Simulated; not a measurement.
# MoS₂: electron bands, by shell

Three layers of MoS₂, with a = 3.086 Å in the plane. Computed with LDA and spin–orbit coupling (a plane-wave cutoff of 420 eV and 12 × 12 × 1 k-points). The size of the dots shows how much of each state lies on each shell, as shares of the weight projected on atoms.

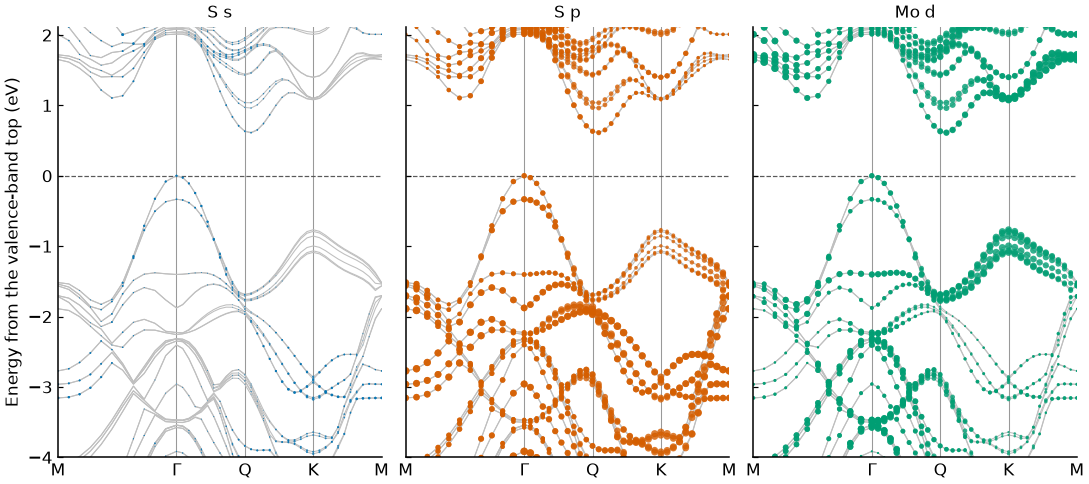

At the valence-band top, at Γ, 47 % of the weight lies on S p, 46 % on Mo d and 7 % on S s. At the conduction-band bottom, between Q and K (about 9 % of the way from Q), 59 % of the weight lies on Mo d, 38 % on S p and 3 % on S s. Along this path the valence-band top lies at Γ and the conduction-band bottom between Q and K (about 9 % of the way from Q). That makes an indirect gap of 0.61 eV. Vertical transitions start at 1.84 eV, at K. Gaps from LDA tend to fall short of measured ones, often by a third or more.

Cost of the run (SCF and bands, LDA+D3(BJ), spin-orbit, MoS2, 9 atoms, k-mesh 12×12×1, cutoff 420 eV): 3.8 min of wall time on 4 threads of Arm Neoverse V1, shared host.
